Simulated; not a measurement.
# C₂H₇AlSn: a spread of methods and bases

How do the results and run time of C₂H₇AlSn respond when the settings are drawn wide?

Method: the settings change from run to run; program: unnamed code, Gaussian basis.

**1. The molecule**

The structure was relaxed beforehand with PBE0-D4 in a triple-zeta def2 set. Sn takes a core potential in def2 sets; no spin-orbit term is included.

11 atoms, charge 0, spin multiplicity 1.

Atoms are counted from 1 here; the program's logs count them from 0.

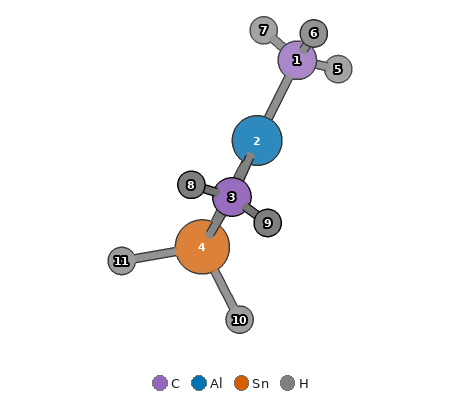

The structure; carbon purple, aluminium blue, tin orange, hydrogen grey; atoms are numbered from 1 in the order of the file.

**2. RPBE/def2-TZVPD**

Options: density fitting with def2-universal-jkfit, high accuracy.

in.yaml

```yaml
crystal:
  periodic: [false, false, false]
  atoms:
    - {symbol: C, position_ang: [-1.684594, 1.730487, -0.119258]}
    - {symbol: Al, position_ang: [-0.334441, 0.334868, -0.034983]}
    - {symbol: C, position_ang: [0.622559, -0.924529, 1.054495]}
    - {symbol: Sn, position_ang: [1.458957, -1.174812, -1.040595]}
    - {symbol: H, position_ang: [-1.248874, 2.660030, -0.497655]}
    - {symbol: H, position_ang: [-2.127970, 1.927363, 0.859873]}
    - {symbol: H, position_ang: [-2.482940, 1.446965, -0.811673]}
    - {symbol: H, position_ang: [0.123193, -1.821016, 1.428100]}
    - {symbol: H, position_ang: [1.355056, -0.583690, 1.789101]}
    - {symbol: H, position_ang: [3.142197, -0.862907, -1.042321]}
    - {symbol: H, position_ang: [1.242357, -2.789759, -1.564582]}
basis:
  gaussian: {orbitals: def2-TZVPD, fitting: {mean_field: def2-universal-jkfit}}
hamiltonian: {xc: {name: RPBE}}
accuracy: high
```

Run with:

```console
dft run in.yaml --threads 4 --pin off --events-out ev --progress --plain --max-ram 10444MiB
```

Output:

```text
Functional definition: RPBE
  name "RPBE"
  cite "Hammer, Hansen & Nørskov, Phys. Rev. B 59, 7413 (1999) doi:10.1103/PhysRevB.59.7413"
  cite "Perdew, Burke & Ernzerhof, Phys. Rev. Lett. 77, 3865 (1996) doi:10.1103/PhysRevLett.77.3865"
  parameter kappa = 0.804
  parameter beta = 0.06672455060314922
  exchange = rpbe_x(kappa = kappa, mu = beta*pi^2/3)
  correlation = pbe_c(beta = beta)
622 factors; integrals over basis functions are off by at most 6.4e-1 eV
mean field evaluation 1: about -14595.5429 eV, gradient 9.6e1 eV
mean field evaluation 2: about -14516.4600 eV, gradient 1.5e2 eV
mean field evaluation 4: about -14615.9355 eV, gradient 2.5e1 eV
mean field evaluation 8: about -14617.7021 eV, gradient 1.9e-1 eV
mean field evaluation 16: about -14617.7025 eV, gradient 2.8e-4 eV
mean field -14617.70250648 eV, -537.1906588786 hartree, gradient 8.6e-8 eV, S^2 0.000000; 0 other end points of the search recorded, 0 dependent functions left out
reference -14617.70251275 eV, -537.1906591091 hartree; 27, 27 occupied and 209, 209 virtual orbitals, 622 factors
Total energy: -14617.70251275 eV, -537.1906591091 hartree
```

It took 2.5 s on 4 threads of Intel Xeon 6975P-C, shared host.

**3. r2SCAN50/ANO-RCC-VTZP**

Set apart from the defaults: unrestricted orbitals, atoms shaken by 0.03 Å.

in.yaml

```yaml
crystal:
  periodic: [false, false, false]
  atoms:
    - {symbol: C, position_ang: [-1.687632, 1.705798, -0.153089]}
    - {symbol: Al, position_ang: [-0.323680, 0.347465, -0.050369]}
    - {symbol: C, position_ang: [0.667889, -0.925138, 1.090190]}
    - {symbol: Sn, position_ang: [1.446901, -1.172774, -1.030597]}
    - {symbol: H, position_ang: [-1.301294, 2.697673, -0.470640]}
    - {symbol: H, position_ang: [-2.135424, 1.939137, 0.859226]}
    - {symbol: H, position_ang: [-2.475160, 1.444389, -0.858376]}
    - {symbol: H, position_ang: [0.145955, -1.836780, 1.435093]}
    - {symbol: H, position_ang: [1.349816, -0.536000, 1.814061]}
    - {symbol: H, position_ang: [3.197253, -0.852857, -1.065305]}
    - {symbol: H, position_ang: [1.241640, -2.804511, -1.551390]}
basis:
  gaussian: {orbitals: ANO-RCC-VTZP}
magnetization: {spin_polarized: true, initial_magnetization: 0}
hamiltonian: {xc: {name: r2SCAN50}}
```

Launched as before.

Output, cut to the lines that bear on the results:

```text
Functional definition: r2SCAN50
  name "r2SCAN50"
  cite "Bursch, Neugebauer, Ehlert & Grimme, J. Chem. Phys. 156, 134105 (2022) doi:10.1063/5.0086040"
  cite "Furness, Kaplan, Ning, Perdew & Sun, J. Phys. Chem. Lett. 11, 8208 (2020) doi:10.1021/acs.jpclett.0c02405"
  cite "Furness, Kaplan, Ning, Perdew & Sun, J. Phys. Chem. Lett. 11, 9248 (2020) doi:10.1021/acs.jpclett.0c03077"
  parent r2scan
[...]
2230 factors; their error is unknown
[...]
mean field -176865.15756170 eV, -6499.6746568827 hartree, gradient 5.8e-5 eV, S^2 0.000000; 0 other end points of the search recorded, 0 dependent functions left out
reference -176865.15758314 eV, -6499.6746576707 hartree; 41, 41 occupied and 219, 219 virtual orbitals, 2230 factors
Total energy: -176865.15758314 eV, -6499.6746576707 hartree
Relativity: scalar
```

It took 14 s on 4 threads of Intel Xeon 6975P-C, shared host; peak memory 1.6 GiB.

⟨S²⟩ 0.000.

**4. r2SCAN50/STO-3G**

Options: multiplicity 3, atoms shaken by 0.03 Å, D3(BJ) with three-body dispersion, high accuracy, the search for lower states set to full.

in.yaml

```yaml
crystal:
  periodic: [false, false, false]
  atoms:
    - {symbol: C, position_ang: [-1.675993, 1.726771, -0.120075]}
    - {symbol: Al, position_ang: [-0.365127, 0.294892, -0.010562]}
    - {symbol: C, position_ang: [0.616703, -0.919695, 1.033885]}
    - {symbol: Sn, position_ang: [1.471485, -1.233956, -1.061545]}
    - {symbol: H, position_ang: [-1.245003, 2.664336, -0.497829]}
    - {symbol: H, position_ang: [-2.106762, 1.902528, 0.854975]}
    - {symbol: H, position_ang: [-2.487681, 1.376289, -0.820288]}
    - {symbol: H, position_ang: [0.123538, -1.815480, 1.426202]}
    - {symbol: H, position_ang: [1.401339, -0.576037, 1.874647]}
    - {symbol: H, position_ang: [3.110963, -0.813330, -1.058172]}
    - {symbol: H, position_ang: [1.158931, -2.777623, -1.530755]}
basis:
  gaussian: {orbitals: STO-3G}
magnetization: {spin_polarized: true, initial_magnetization: 2}
hamiltonian: {xc: {name: r2SCAN50}, dispersion: d3bjatm}
accuracy: high
scf: {lower_state_search: full}
output: {forces: true}
```

Launched as before.

Output, cut to the lines that bear on the results:

```text
Functional definition: r2SCAN50
  name "r2SCAN50"
  cite "Bursch, Neugebauer, Ehlert & Grimme, J. Chem. Phys. 156, 134105 (2022) doi:10.1063/5.0086040"
  cite "Furness, Kaplan, Ning, Perdew & Sun, J. Phys. Chem. Lett. 11, 8208 (2020) doi:10.1021/acs.jpclett.0c02405"
  cite "Furness, Kaplan, Ning, Perdew & Sun, J. Phys. Chem. Lett. 11, 9248 (2020) doi:10.1021/acs.jpclett.0c03077"
  parent r2scan
[...]
1060 factors; integrals over basis functions are off by at most 2.3e-8 eV
[...]
mean field -171009.10259511 eV, -6284.4686062374 hartree, gradient 3.4e-8 eV, S^2 2.009931; 7 other end points of the search recorded, 0 dependent functions left out
[...]
reference -171009.10259586 eV, -6284.4686062647 hartree; 42, 40 occupied and 11, 13 virtual orbitals, 1060 factors
Total energy: -171009.18805415 eV, -6284.4717467990 hartree
[...]
Atom 1 at    -0.365127     0.294892    -0.010562 Å, force    -3.234497    -0.480779    -0.452382 eV/Å
Atom 2 at     0.616703    -0.919695     1.033885 Å, force     3.136951     1.748442     2.295769 eV/Å
Atom 3 at     1.471485    -1.233956    -1.061545 Å, force     2.280954    -1.149993    -0.084847 eV/Å
Atom 4 at    -1.245003     2.664336    -0.497829 Å, force    -0.553225    -0.395914     0.154065 eV/Å
Atom 5 at    -2.106762     1.902528     0.854975 Å, force    -0.390835     0.359948     0.064609 eV/Å
Atom 6 at    -2.487681     1.376289    -0.820288 Å, force     1.275251     0.696665     1.085665 eV/Å
Atom 7 at     0.123538    -1.815480     1.426202 Å, force     0.036983     0.181085    -0.770628 eV/Å
Atom 8 at     1.401339    -0.576037     1.874647 Å, force    -2.071823    -0.959691    -2.674243 eV/Å
Atom 9 at     3.110963    -0.813330    -1.058172 Å, force    -0.834784    -0.643399     0.385307 eV/Å
Atom 10 at     1.158931    -2.777623    -1.530755 Å, force     0.201666     0.435179     0.242464 eV/Å
Dipole moment:    -0.007825     0.096881    -0.071174 e Å
```

It took 18 s on 4 threads of Intel Xeon 6975P-C, shared host; peak memory 0.57 GiB.

Largest force 4.262 eV/Å, dipole 0.58 D, ⟨S²⟩ 2.010.

**5. PBE0/x2c-TZVPPall**

Set apart from the defaults: a grid of angular degree 47, D3(BJ) with three-body dispersion, the search for lower states set to light.

in.yaml

```yaml
crystal:
  periodic: [false, false, false]
  atoms:
    - {symbol: C, position_ang: [-1.684594, 1.730487, -0.119258]}
    - {symbol: Al, position_ang: [-0.334441, 0.334868, -0.034983]}
    - {symbol: C, position_ang: [0.622559, -0.924529, 1.054495]}
    - {symbol: Sn, position_ang: [1.458957, -1.174812, -1.040595]}
    - {symbol: H, position_ang: [-1.248874, 2.660030, -0.497655]}
    - {symbol: H, position_ang: [-2.127970, 1.927363, 0.859873]}
    - {symbol: H, position_ang: [-2.482940, 1.446965, -0.811673]}
    - {symbol: H, position_ang: [0.123193, -1.821016, 1.428100]}
    - {symbol: H, position_ang: [1.355056, -0.583690, 1.789101]}
    - {symbol: H, position_ang: [3.142197, -0.862907, -1.042321]}
    - {symbol: H, position_ang: [1.242357, -2.789759, -1.564582]}
basis:
  gaussian: {orbitals: x2c-TZVPPall, final_grid: {core_spheres: 20, valence_spheres: 16, degree: 47}}
hamiltonian: {xc: {name: PBE0}, dispersion: d3bjatm}
scf: {lower_state_search: light}
output: {forces: true}
```

Launched as before.

Output, cut to the lines that bear on the results:

```text
Functional definition: PBE0
  name "PBE0"
  cite "Adamo & Barone, J. Chem. Phys. 110, 6158 (1999) doi:10.1063/1.478522"
  cite "Perdew, Burke & Ernzerhof, Phys. Rev. Lett. 77, 3865 (1996) doi:10.1103/PhysRevLett.77.3865"
  parent pbe
[...]
1727 factors; their error is unknown
[...]
mean field -176857.90345141 eV, -6499.4080732468 hartree, gradient 3.7e-5 eV, S^2 0.000000; 0 other end points of the search recorded, 0 dependent functions left out
[...]
reference -176857.90348866 eV, -6499.4080746158 hartree; 41, 41 occupied and 221, 221 virtual orbitals, 1727 factors
Total energy: -176858.09963501 eV, -6499.4152828610 hartree
Relativity: scalar
Atom 0 at    -1.684594     1.730487    -0.119258 Å, force    -0.014137     0.014191    -0.000162 eV/Å
Atom 1 at    -0.334441     0.334868    -0.034983 Å, force    -0.002805     0.000933     0.003874 eV/Å
Atom 2 at     0.622559    -0.924529     1.054495 Å, force    -0.000226    -0.004281     0.034668 eV/Å
Atom 3 at     1.458957    -1.174812    -1.040595 Å, force    -0.003783     0.004721     0.000084 eV/Å
Atom 4 at    -1.248874     2.660030    -0.497655 Å, force    -0.012303    -0.024507     0.011939 eV/Å
Atom 5 at    -2.127970     1.927363     0.859873 Å, force     0.010536    -0.003574    -0.027241 eV/Å
Atom 6 at    -2.482940     1.446965    -0.811673 Å, force     0.020446     0.007440     0.019659 eV/Å
Atom 7 at     0.123193    -1.821016     1.428100 Å, force     0.010987     0.023748    -0.013160 eV/Å
Atom 8 at     1.355056    -0.583690     1.789101 Å, force    -0.020121    -0.008040    -0.024191 eV/Å
Atom 9 at     3.142197    -0.862907    -1.042321 Å, force     0.017766     0.006315     0.000770 eV/Å
Atom 10 at     1.242357    -2.789759    -1.564582 Å, force    -0.006360    -0.016946    -0.006239 eV/Å
Dipole moment:    -0.372817     0.336039     0.125082 e Å
```

Run time: 4.3 s. Hardware: 4 threads of Intel Xeon 6975P-C, shared host; peak memory 0.94 GiB.

Largest force 0.035 eV/Å, dipole 2.48 D.

(Continued in part 2 of 2.)
